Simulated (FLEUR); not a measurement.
# MnSe: parallel and opposed starts, part 2 of 3

Aim: find out whether MnSe carries moments, and which collinear order costs least.

FLEUR MaX-R8.1; PBE with U = 4 eV on Mn d; all-electron FLAPW, Dirac cores, scalar-relativistic bands.

So far, largest spin moment in the muffin-tin sphere (μB): step 2 (run 1 (ferro +)) 4.70.

The database entry behind the starting cell differs from later determinations by our own check (about 0.4 % short), so it need not match the best structure at ambient conditions.

## 3. Run 2 (antiferro q=(0,1/2,1/2) +-)

Another pattern of signs weighs the neighbour shells otherwise.

The cell is doubled to 4 atoms to hold this order. The mesh is halved along the doubled vector, so that both cells sample the same points. The k list default-1 (kpts.xml, not shown) is a Γ-centred 8×4×8 mesh.

Contents of inp.xml:

```
<?xml version="1.0" encoding="UTF-8" standalone="no"?>
<fleurInput fleurInputVersion="0.39">
   <comment>
      MnSe
   </comment>
   <calculationSetup>
      <cutoffs Kmax="3.6" Gmax="10.8" GmaxXC="10.8" numbands="0"/>
      <scfLoop itmax="120" minDistance="0.0001" maxIterBroyd="15" imix="Anderson" alpha="0.05" precondParam="0.0" spinf="2.0" sdNocoIR="T"/>
      <coreElectrons ctail="T" frcor="F" kcrel="0" coretail_lmax="0"/>
      <xcFunctional name="pbe" relativisticCorrections="F"/>
      <magnetism jspins="2"/>
      <soc l_soc="F" theta="0.0" phi="0.0" spav="F"/>
      <expertModes spex="0" secvar="F"/>
      <geometryOptimization l_f="F" forcealpha="1.0" forcemix="BFGS" epsdisp="0.00001" epsforce="0.00001"/>
      <ldaU l_linMix="F" mixParam="0.05" spinf="1.0"/>
   </calculationSetup>
   <cell>
      <bzIntegration valenceElectrons="62.0" mode="hist" fermiSmearingEnergy="0.00183747">
         <kPointListSelection listName="default-1"/>
         <xi:include xmlns:xi="http://www.w3.org/2001/XInclude" href="kpts.xml"> </xi:include>
      </bzIntegration>
      <xi:include xmlns:xi="http://www.w3.org/2001/XInclude" href="sym.xml"> </xi:include>
      <bulkLattice scale="1.0">
         <bravaisMatrix>
            <row-1>    0.0000000000000000     5.1400550589120000     5.1400550589120000</row-1>
            <row-2>   10.2801101178240000     0.0000000000000000    10.2801101178240000</row-2>
            <row-3>   10.2801101178240000     5.1400550589120000     5.1400550589120000</row-3>
         </bravaisMatrix>
      </bulkLattice>
   </cell>
   <atomSpecies>
      <species name="Manganese 4.500" element="Mn" atomicNumber="25">
         <mtSphere radius="2.51" gridPoints="829" logIncrement="0.015"/>
         <atomicCutoffs lmax="10" lnonsphr="8"/>
         <electronConfig flipSpins="F">
            <coreConfig>(1s1/2) (2s1/2) (2p1/2) (2p3/2)</coreConfig>
            <valenceConfig>(3s1/2) (3p1/2) (3p3/2) (4s1/2) (3d3/2) (3d5/2)</valenceConfig>
            <stateOccupation state="(3d3/2)" spinUp="1.75" spinDown="0.25"/>
            <stateOccupation state="(3d5/2)" spinUp="3.0" spinDown="0.0"/>
         </electronConfig>
         <energyParameters s="4" p="4" d="3" f="4"/>
         <ldaU l="2" U="4.0" J="0.0" l_amf="F"/>
         <lo type="SCLO" l="0" n="3" eDeriv="0"/>
         <lo type="SCLO" l="1" n="3" eDeriv="0"/>
      </species>
      <species name="Manganese -4.500" element="Mn" atomicNumber="25">
         <mtSphere radius="2.51" gridPoints="829" logIncrement="0.015"/>
         <atomicCutoffs lmax="10" lnonsphr="8"/>
         <electronConfig flipSpins="F">
            <coreConfig>(1s1/2) (2s1/2) (2p1/2) (2p3/2)</coreConfig>
            <valenceConfig>(3s1/2) (3p1/2) (3p3/2) (4s1/2) (3d3/2) (3d5/2)</valenceConfig>
            <stateOccupation state="(3d3/2)" spinUp="0.25" spinDown="1.75"/>
            <stateOccupation state="(3d5/2)" spinUp="0.0" spinDown="3.0"/>
         </electronConfig>
         <energyParameters s="4" p="4" d="3" f="4"/>
         <ldaU l="2" U="4.0" J="0.0" l_amf="F"/>
         <lo type="SCLO" l="0" n="3" eDeriv="0"/>
         <lo type="SCLO" l="1" n="3" eDeriv="0"/>
      </species>
      <species name="Selenium (Se)" element="Se" atomicNumber="34">
         <mtSphere radius="2.51" gridPoints="829" logIncrement="0.015"/>
         <atomicCutoffs lmax="10" lnonsphr="8"/>
         <electronConfig flipSpins="F">
            <coreConfig>(1s1/2) (2s1/2) (2p1/2) (2p3/2) (3s1/2) (3p1/2) (3p3/2)</coreConfig>
            <valenceConfig>(4s1/2) (3d3/2) (3d5/2) (4p1/2) (4p3/2)</valenceConfig>
            <stateOccupation state="(4p1/2)" spinUp="0.666667" spinDown="0.666667"/>
            <stateOccupation state="(4p3/2)" spinUp="1.333333" spinDown="1.333333"/>
         </electronConfig>
         <energyParameters s="4" p="4" d="3" f="4"/>
      </species>
   </atomSpecies>
   <atomGroups>
      <atomGroup species="Manganese 4.500">
         <relPos label="                   1">.0000000000 .0000000000 .0000000000</relPos>
         <force calculate="T" relaxXYZ="TTT"/>
      </atomGroup>
      <atomGroup species="Manganese -4.500">
         <relPos label="                   2">.0000000000 1.000/2.000 .0000000000</relPos>
         <force calculate="T" relaxXYZ="TTT"/>
      </atomGroup>
      <atomGroup species="Selenium (Se)">
         <relPos label="                   3">1.000/2.000 .0000000000 1.000/2.000</relPos>
         <force calculate="T" relaxXYZ="TTT"/>
      </atomGroup>
      <atomGroup species="Selenium (Se)">
         <relPos label="                   4">1.000/2.000 1.000/2.000 1.000/2.000</relPos>
         <force calculate="T" relaxXYZ="TTT"/>
      </atomGroup>
   </atomGroups>
   <output dos="F" band="F" slice="F">
      <bandDOS minEnergy="-.5*Htr" maxEnergy="0.5*Htr" sigma="0.015" storeEVData="T"/>
      <plotting iplot="0" polar="F">
         <plot TwoD="T" vec1="  1.0  0.0  0.0" vec2="  0.0  1.0  0.0" vec3="  0.0  0.0  1.0" zero="  0.0  0.0  0.0" file="plot"/>
      </plotting>
      <moessbauerParams electricFieldGradient="F" isomerShift="F" coreHyperfine="F" valenceHyperfine="F"/>
   </output>
</fleurInput>
```

Contents of crystal.txt:

```
MnSe
&input film=F cartesian=F /
0.00000000000  2.72000000000  2.72000000000
5.44000000000  0.00000000000  5.44000000000
5.44000000000  2.72000000000  2.72000000000
1.8897261246
1.0 1.0 1.0

4
25 0.00000000000  0.00000000000  0.00000000000 : 4.500
25 0.00000000000  0.50000000000  0.00000000000 : -4.500
34 0.50000000000  0.00000000000  0.50000000000
34 0.50000000000  0.50000000000  0.50000000000

&kpt div1=8 div2=4 div3=8 gamma=T /
```

Started as:

```sh
$ OMP_NUM_THREADS=1 inpgen -f crystal.txt > inpgen.log  # inp.xml is then edited as shown
$ OMP_NUM_THREADS=1 mpirun -n 4 fleur_MPI > fleur.log
```

Log:

```text
[banner, memory and clock lines left out]
Welcome to FLEUR        (www.flapw.de)
      MaX-Release 8.1          (www.max-centre.eu)

 ========== k-point set info ==========
 Selected k-point list: default-1
 k-point list type: mesh
 0 x 0 x 0
 Number of k points: 80

 ------------Calculation Setup---------------------------
 Number of PE/node        :            4
 Number of OMP-threads    :            1
 k-points in parallel     :            4
 pe's per k-point         :            1
 No of k-point loops      :           20
 Eigenvalue solver        :       lapack
 Number of basis functions:          468
 Approximate size of matrices (H+S) per k-point:         0.003 GB
 no density matrix found ... skipping LDA+U
 Reset of history
 Iteration:     1   Distance:       5.32960560 me/bohr^3
 Iteration:     2   Distance:       6.89860943 me/bohr^3
 Iteration:     3   Distance:       6.52096581 me/bohr^3
 Iteration:     4   Distance:       2.18981429 me/bohr^3
 Iteration:     5   Distance:       0.99847790 me/bohr^3
 Iteration:     6   Distance:       0.98383787 me/bohr^3
 Iteration:     7   Distance:       0.29139983 me/bohr^3
 Iteration:     8   Distance:       0.10702020 me/bohr^3
 Iteration:     9   Distance:       0.06635924 me/bohr^3
 Iteration:    10   Distance:       0.01733517 me/bohr^3
 Iteration:    11   Distance:       0.00834423 me/bohr^3
 Iteration:    12   Distance:       0.00096031 me/bohr^3
 Iteration:    13   Distance:       0.00094635 me/bohr^3
 Iteration:    14   Distance:       0.00016086 me/bohr^3
 Iteration:    15   Distance:       0.00011939 me/bohr^3
 Iteration:    16   Distance:       0.00002170 me/bohr^3

 ********************************************************************
 Run finished successfully
 Stop message:
   all done
 ********************************************************************

--- out.xml (last complete iteration) ---
<iteration numberForCurrentRun="   16" overallNumber="   16">
         [... left out ...]
         <bandgap value="1.3896171448" units="eV"/>
         <sumValenceSingleParticleEnergies value="-57.5911741624" units="Htr"/>
         <FermiEnergy value="0.2468901507" units="Htr"/>
         <valenceDensity>
            <mtCharges spin="1">
               <mtCharge atomType="1" total="9.1574683" s="1.1685392" p="3.1594160" d="4.8140801" f="0.0128383"/>
               <mtCharge atomType="2" total="4.4806375" s="1.1173928" p="3.1197973" d="0.2272923" f="0.0131628"/>
               <mtCharge atomType="3" total="7.4678755" s="0.8294817" p="1.6288349" d="5.0040304" f="0.0042370"/>
               <mtCharge atomType="4" total="7.4955473" s="0.8349466" p="1.6455726" d="5.0066501" f="0.0062369"/>
            </mtCharges>
            <mtCharges spin="2">
               <mtCharge atomType="1" total="4.4806373" s="1.1173928" p="3.1197972" d="0.2272922" f="0.0131628"/>
               <mtCharge atomType="2" total="9.1574684" s="1.1685393" p="3.1594161" d="4.8140799" f="0.0128384"/>
               <mtCharge atomType="3" total="7.4955474" s="0.8349467" p="1.6455727" d="5.0066501" f="0.0062368"/>
               <mtCharge atomType="4" total="7.4678753" s="0.8294817" p="1.6288347" d="5.0040305" f="0.0042370"/>
            </mtCharges>
            <spinDependentCharge spin="1" total="31.0000000" interstitial="2.3984714" mtSpheres="28.6015286"/>
            <spinDependentCharge spin="2" total="31.0000000" interstitial="2.3984716" mtSpheres="28.6015284"/>
            <totalCharge value="62.0000000000"/>
         </valenceDensity>
         [... left out ...]
         <magneticMomentsInMTSpheres units="muBohr">
            <globalMagMoment atomType="1" vec="0.00000   0.00000   4.67683"/>
            <localMagMoment atomType="1" vec="0.00000   0.00000   4.67683"/>
            <globalMagMoment atomType="2" vec="0.00000   0.00000  -4.67683"/>
            <localMagMoment atomType="2" vec="0.00000   0.00000  -4.67683"/>
            <globalMagMoment atomType="3" vec="0.00000   0.00000  -0.02767"/>
            <localMagMoment atomType="3" vec="0.00000   0.00000  -0.02767"/>
            <globalMagMoment atomType="4" vec="0.00000   0.00000   0.02767"/>
            <localMagMoment atomType="4" vec="0.00000   0.00000   0.02767"/>
         </magneticMomentsInMTSpheres>
         [... left out ...]
         <totalEnergy value="    -7177.7323308206" units="Htr">
            <sumOfEigenvalues value="    -4159.1548046561">
               <coreElectrons value="-4101.5636304936"/>
               <valenceElectrons value="-57.5911741624"/>
            </sumOfEigenvalues>
            <densityCoulombPotentialIntegral value="-11117.0140021580"/>
            <densityEffectivePotentialIntegral value="-11482.3115687259"/>
            <chargeDenXCDenIntegral value="-281.0059517572"/>
            <FockExchangeEnergyValence value="0.0000000000"/>
            <FockExchangeEnergyCore value="0.0000000000"/>
         [... left out ...]
            <dftUCorrection value="-0.6839172826"/>
            <tkbTimesEntropy value="0.0000000000"/>
            <freeEnergy value="-7177.7323308206"/>
            <extrapolationTo0K value="-7177.7323308206"/>
         </totalEnergy>
         [... left out ...]
         <ldaUDensityMatrixConvergence>
            <distance spin="1" distance="0.000001"/>
            <distance spin="2" distance="0.000001"/>
         </ldaUDensityMatrixConvergence>
         <densityConvergence units="me/bohr^3">
            <chargeDensity spin="1" distance="0.0000136114"/>
            <chargeDensity spin="2" distance="0.0000135631"/>
            <overallChargeDensity distance="0.0000216962"/>
            <spinDensity distance="0.0000163624"/>
         </densityConvergence>
      </iteration>
```

Run time: 2.6 min. Hardware: 4 MPI ranks of Intel Xeon Platinum 8375C at 2.90GHz (Ice Lake), shared host; peak memory 0.5 GiB.

Spin moment in the muffin-tin sphere by atom:

| atom | spin moment in the muffin-tin sphere (μB) |
| --- | --- |
| Mn1 | 4.68 |
| Mn2 | -4.68 |
| Se3 | -0.03 |
| Se4 | 0.03 |

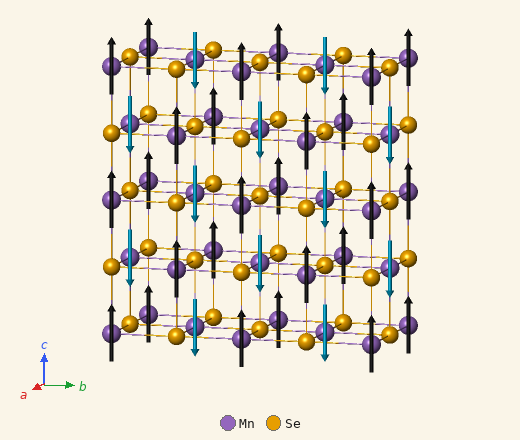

Spin moment in the muffin-tin sphere as arrows, the longest 4.68 μB. Up and down stand for the sign. Arrows give size and sign along the axis of quantisation, drawn up and down the page. The two directions have two colours. 1×2×2 conventional cells are drawn. Some periodic images of atoms are drawn too.

Numbers from this step:

```yaml
free_energy: -195316.0468 eV
program_s_band_gap_on_this_mesh_in_a_metal_only_a_level_spacing: 1.390 eV
magnetization: 0 μB
final_state: antiferromagnetic
```

It lies 8.88 meV a seeded atom under the first start, and its largest moment is 4.68 μB against 4.70 μB.

## 4. Start 3: antiferro q=(0,0,1/2) +-

An opposed order shows whether neighbours prefer unlike signs.

The cell is doubled to 4 atoms to hold this order. The mesh is halved along the doubled vector, so that both cells sample the same points. The k list default-1 (kpts.xml, not shown) is a Γ-centred 8×8×4 mesh.

Changes to inp.xml since step 3:

```diff
@@ -25,4 +25,4 @@
             <row-1>    0.0000000000000000     5.1400550589120000     5.1400550589120000</row-1>
-            <row-2>   10.2801101178240000     0.0000000000000000    10.2801101178240000</row-2>
-            <row-3>   10.2801101178240000     5.1400550589120000     5.1400550589120000</row-3>
+            <row-2>    5.1400550589120000     0.0000000000000000     5.1400550589120000</row-2>
+            <row-3>   10.2801101178240000    10.2801101178240000     0.0000000000000000</row-3>
          </bravaisMatrix>
@@ -77,3 +77,3 @@
       <atomGroup species="Manganese -4.500">
-         <relPos label="                   2">.0000000000 1.000/2.000 .0000000000</relPos>
+         <relPos label="                   2">.0000000000 .0000000000 1.000/2.000</relPos>
          <force calculate="T" relaxXYZ="TTT"/>
@@ -81,7 +81,4 @@
       <atomGroup species="Selenium (Se)">
-         <relPos label="                   3">1.000/2.000 .0000000000 1.000/2.000</relPos>
-         <force calculate="T" relaxXYZ="TTT"/>
-      </atomGroup>
-      <atomGroup species="Selenium (Se)">
-         <relPos label="                   4">1.000/2.000 1.000/2.000 1.000/2.000</relPos>
+         <relPos label="                   3">1.000/2.000 1.000/2.000 1.000/4.000</relPos>
+         <relPos label="                   4">1.000/2.000 1.000/2.000 -1.000/4.000</relPos>
          <force calculate="T" relaxXYZ="TTT"/>
```

Contents of crystal.txt:

```
MnSe
&input film=F cartesian=F /
0.00000000000  2.72000000000  2.72000000000
2.72000000000  0.00000000000  2.72000000000
5.44000000000  5.44000000000  0.00000000000
1.8897261246
1.0 1.0 1.0

4
25 0.00000000000  0.00000000000  0.00000000000 : 4.500
25 0.00000000000  0.00000000000  0.50000000000 : -4.500
34 0.50000000000  0.50000000000  0.25000000000
34 0.50000000000  0.50000000000  0.75000000000

&kpt div1=8 div2=8 div3=4 gamma=T /
```

Log:

```text
[banner, memory and clock lines left out]
Welcome to FLEUR        (www.flapw.de)
      MaX-Release 8.1          (www.max-centre.eu)

 ========== k-point set info ==========
 Selected k-point list: default-1
 k-point list type: mesh
 0 x 0 x 0
 Number of k points: 80

 [... set-up left out ...]
 no density matrix found ... skipping LDA+U
 Reset of history
 Iteration:     1   Distance:       5.73876628 me/bohr^3
 Iteration:     2   Distance:       6.47608570 me/bohr^3
 Iteration:     3   Distance:       6.10838978 me/bohr^3
 Iteration:     4   Distance:       2.16815044 me/bohr^3
[...]
[... left out ...]
            <freeEnergy value="-7177.7338062753"/>
            <extrapolationTo0K value="-7177.7338062753"/>
         </totalEnergy>
         [... left out ...]
         <ldaUDensityMatrixConvergence>
            <distance spin="1" distance="0.000002"/>
            <distance spin="2" distance="0.000002"/>
         </ldaUDensityMatrixConvergence>
         <densityConvergence units="me/bohr^3">
            <chargeDensity spin="1" distance="0.0000484291"/>
            <chargeDensity spin="2" distance="0.0000466373"/>
            <overallChargeDensity distance="0.0000672800"/>
            <spinDensity distance="0.0000671880"/>
         </densityConvergence>
      </iteration>
```

Run time: 84 s. Hardware: 4 MPI ranks; peak memory 0.48 GiB; 5.6 min of CPU time.

Spin moment in the muffin-tin sphere by atom:

| atom | spin moment in the muffin-tin sphere (μB) |
| --- | --- |
| Mn1 | 4.62 |
| Mn2 | -4.62 |
| Se3 | 0.00 |
| Se4 | 0.00 |

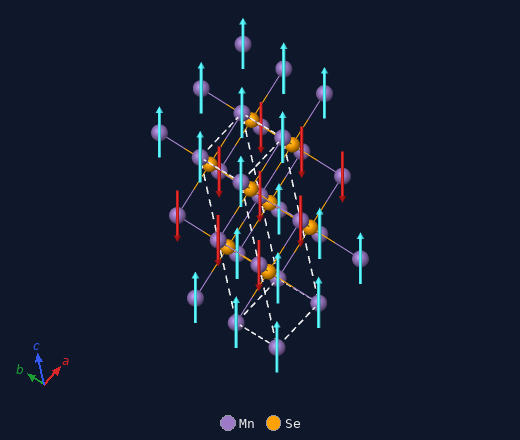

Spin moment in the muffin-tin sphere as arrows, the longest 4.62 μB. Up and down stand for the sign. Arrows give size and sign along the axis of quantisation, drawn up and down the page. The two directions have two colours. Bonds to atoms that aren't drawn are left out. 2×2×1 cells are drawn. Some periodic images of atoms are drawn too.

This step gave:

```yaml
free_energy: -195316.0870 eV
program_s_band_gap_on_this_mesh_in_a_metal_only_a_level_spacing: 2.275 eV
magnetization: 0 μB
final_state: antiferromagnetic
```

It lies 29.0 meV a seeded atom under the first start, and its largest moment is 4.62 μB against 4.70 μB.

(Part 2 of 3 ends here.)

[Logs and program files are shortened in this print: banners, set-up blocks, solver, clock and traceback lines can be left out without a mark of their own.]

[Logs are printed without paths, hosts, clocks, repeated set-up lines and the standing remarks that a program may print on its own settings, such as how far it seeks lower states.]

[Hosts, paths, dates, database ids (printed as entryN), source tags and the programs' standing remarks are cut or masked in the printed files.]

[Where a cell is said to come from a database of computed structures, the database is the Materials Project.]
